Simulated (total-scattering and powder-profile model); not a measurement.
# Al₂O₃ on a powder diffractometer, simulated

Corundum (Al₂O₃) (space group R3̄c, No. 167); a = 4.761 Å and c = 12.996 Å. The scan is simulated, not measured: kinematic lines for Mo Kα₁ and Kα₂ radiation, an instrument's peak width, crystallites of 200 nm and a microstrain of 0.05 %, a background and counting noise; each point is the mean of four steps.

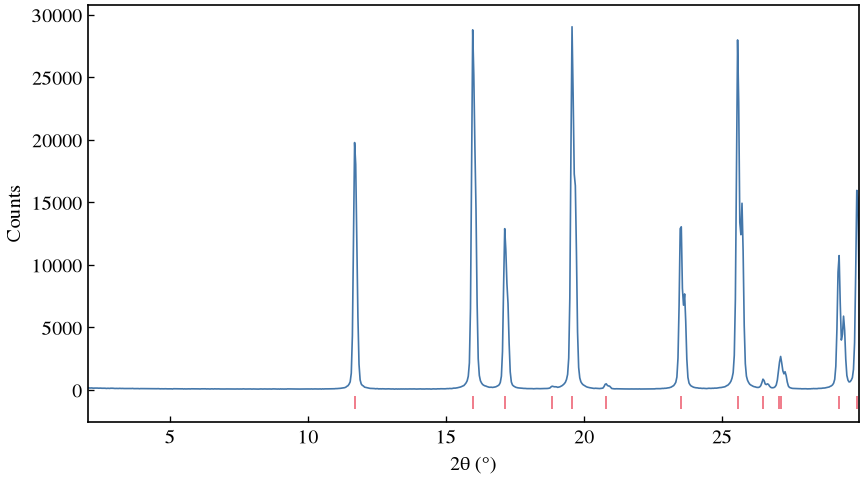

The ticks mark the lines that reach 0.4 % of the strongest. Of the ten that reach 3 % of the strongest, nine form maxima of their own and one merges with a neighbour. The highest peak, at 19.58°, is (113) with d = 2.086 Å. Kα₂ sets a second peak of half the height beside each line, 0.18° higher for (214) at 29.2°, where the two part.
